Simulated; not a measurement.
# Computed EPR of Cd⁺ on a K site in KCaF₃

Density-functional theory (PBE) gave the hyperfine couplings of this centre in KCaF₃ (spin 1/2), and a spin Hamiltonian with them the powder spectrum at 34 GHz, with a chosen line width of 3.15 mT. Nothing here is fitted to an experiment.

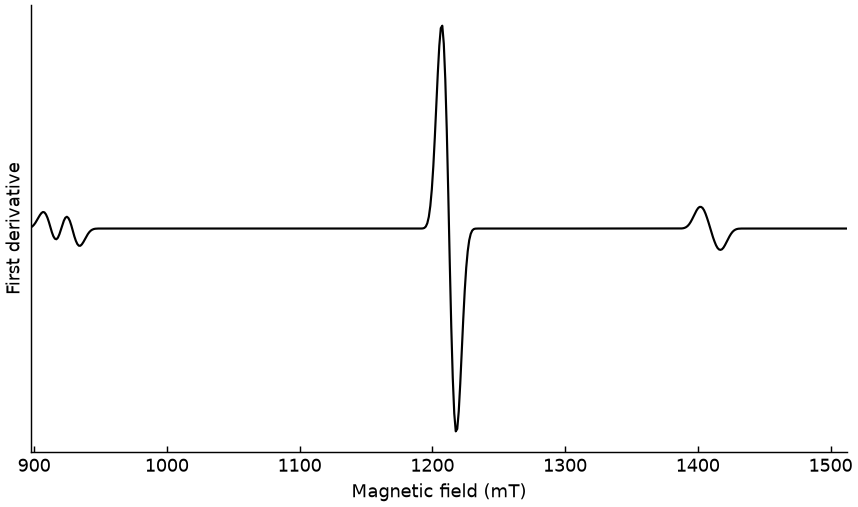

| nucleus | number | distance (Å) | abundance (%) | A_iso (MHz) | principal values (MHz) |
| --- | --- | --- | --- | --- | --- |
| ¹¹³Cd | 1 | 0.00 | 12.22 | −13490.7 | −13490.7, −13490.7, −13490.7 |
| ¹⁹F | 12 | 3.17 | 100 | 65.6 | 34.0, 35.5, 127.2 |

The strongest coupling in the table to an abundant isotope is that of 12 ¹⁹F nuclei: 34 to 127 MHz depending on the direction of the field, up to 4.54 mT. By itself it splits the signal into 13 lines. All atoms stand on the ideal sites of the host crystal. Without any nuclei the signal would lie at 1212.6 mT (g = 2.0033). The g shifts come from orbital moments inside spheres around the atoms. The cell has 20 atoms, which puts neighbouring centres 7.8 Å apart. That is far more crowded than in a dilute crystal. Atoms that lie as near to a neighbouring centre as to this one are left out, among them all K and Ca atoms, whose nuclei therefore don't show.

Measured cost of this study's runs, whether or not they are used above (K3Ca4CdF12, 20 atoms, k-mesh 2×2×2), on shared hosts:

| program | run | level | cutoff | hardware | wall time |
| --- | --- | --- | --- | --- | --- |
| unnamed code | relaxation of atoms | PBE, spin-polarised | 420 eV | 4 threads of Arm Neoverse V2 | 6.1 s |
| unnamed code | SCF | PBE, spin-polarised | 420 eV | 4 threads of Arm Neoverse V2 | 5.5 s |
